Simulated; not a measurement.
# CH2Cl2GeO: single-point calculation

System: CH2Cl2GeO, multiplicity 3.
Method: UKS B2GP-PLYP/aug-cc-pVDZ.

The geometry comes from this level: PBE0-D4/def2-TZVP. Figures and captions count atoms from 1; the log counts them from 0 in places.

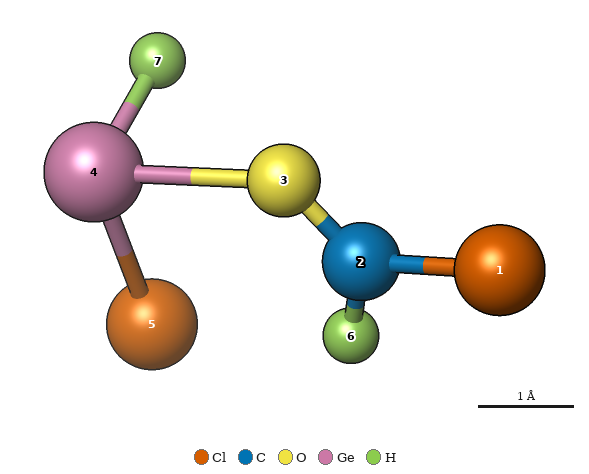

Figure 1. The structure (ball-and-stick view, seen at a tilt; atoms are numbered from 1 in the order of the input). Sticks mark near contacts.

Key numbers

| quantity | value |
| --- | --- |
| outcome | converged |
| total energy | −84648.4309 eV |
| mean-field energy | −84640.1154 eV |
| ⟨S²⟩ | 2.011 |
| SCF solution under orbital rotations | stable |
| largest force (length of the vector) | 2.384 eV/Å |
| dipole moment | 2.52 D |
| hardware | 4 threads of Intel Xeon @ 2.80GHz, 23 GiB of memory available, shared host |
| wall time | 27 s (CPU time 1.7 min) |
| peak memory | 1.2 GiB |

Input
```yaml
crystal:
  periodic: [false, false, false]
  atoms:
    - {symbol: Cl, position_ang: [-1.784923, -2.254938, 0.030778]}
    - {symbol: C, position_ang: [-0.754754, -0.899502, -0.153618]}
    - {symbol: O, position_ang: [-0.690358, -0.034876, 0.675069]}
    - {symbol: Ge, position_ang: [0.480764, 1.850678, 0.437279]}
    - {symbol: Cl, position_ang: [1.490159, 1.031791, -1.397277]}
    - {symbol: H, position_ang: [-0.172782, -0.898484, -1.081172]}
    - {symbol: H, position_ang: [1.492994, 1.137332, 1.443242]}
basis:
  gaussian: {orbitals: aug-cc-pVDZ}
magnetization: {spin_polarized: true, initial_magnetization: 2}
hamiltonian: {xc: {name: B2GP-PLYP}}
output: {forces: true}
```

Command:
```bash
dft run in.yaml --threads 4 --pin off --events-out ev --progress --plain --max-ram 10444MiB
```

Output
```
Functional definition: B2GP-PLYP
  name "B2GP-PLYP"
  cite "Karton, Tarnopolsky, Lamère, Schatz & Martin, J. Phys. Chem. A 112, 12868 (2008) doi:10.1021/jp801805p"
  cite "Becke, Phys. Rev. A 38, 3098 (1988) doi:10.1103/PhysRevA.38.3098"
  cite "Lee, Yang & Parr, Phys. Rev. B 37, 785 (1988) doi:10.1103/PhysRevB.37.785"
  parameter a = 0.65
  parameter c = 0.36
  exchange = (1 - a)*b88_x + a*exact_x
  correlation = (1 - c)*lyp_c + c*(mp2_os + mp2_ss)
1567 factors; integrals over basis functions are off by at most 6.7e-4 eV
mean field evaluation 1: about -84634.3493 eV, gradient 3.2e1 eV
mean field evaluation 2: about -84634.3518 eV, gradient 3.2e1 eV
mean field evaluation 4: about -84638.8799 eV, gradient 8.2e0 eV
mean field evaluation 8: about -84639.4892 eV, gradient 6.1e-1 eV
mean field evaluation 16: about -84640.1125 eV, gradient 4.9e-1 eV
mean field evaluation 32: about -84639.0466 eV, gradient 6.0e0 eV
mean field evaluation 64: about -84639.3604 eV, gradient 8.0e-1 eV
mean field -84640.11522241 eV, -3110.4668632929 hartree, gradient 2.4e-6 eV, S^2 2.010754; 6 other end points of the search recorded, 0 dependent functions left out
21 core orbitals not correlated: weight in the atoms' cores, before any rotation towards them, 1.000 or more for the frozen orbitals, at most 0.000 for the correlated occupied ones
reference -84640.11537050 eV, -3110.4668687350 hartree; 21, 19 occupied and 112, 114 virtual orbitals, 1567 factors
second order -23.09861190 eV of doubles, -0.00000000 eV of singles
the calculation of the forces begins
Total energy: -84648.43087078 eV, -3110.7724577341 hartree
Atom 0 at    -1.784923    -2.254938     0.030778 Å, force    -0.710505    -0.825064    -0.080118 eV/Å
Atom 1 at    -0.754754    -0.899502    -0.153618 Å, force     0.358772    -0.262520    -0.540447 eV/Å
Atom 2 at    -0.690358    -0.034876     0.675069 Å, force    -0.603887    -0.759710     0.816118 eV/Å
Atom 3 at     0.480764     1.850678     0.437279 Å, force     2.037017     1.231772    -0.128842 eV/Å
Atom 4 at     1.490159     1.031791    -1.397277 Å, force    -0.428024     0.201501    -0.172149 eV/Å
Atom 5 at    -0.172782    -0.898484    -1.081172 Å, force     0.031948    -0.068859    -0.092509 eV/Å
Atom 6 at     1.492994     1.137332     1.443242 Å, force    -0.685320     0.482880     0.197947 eV/Å
Dipole moment:    -0.370588    -0.360644     0.093746 e Å
```

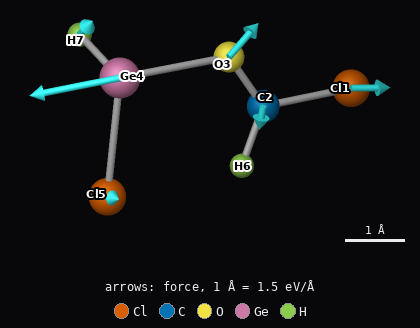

Figure 2. Forces on the atoms as teal arrows (ball-and-stick view, seen at a tilt; atoms are numbered from 1 in the order of the input); the smallest are left out. The largest act on Ge4 (2.38 eV/Å); O3 (1.27 eV/Å); Cl1 (1.09 eV/Å); H7 (0.86 eV/Å). The geometry is not a stationary point of this energy.
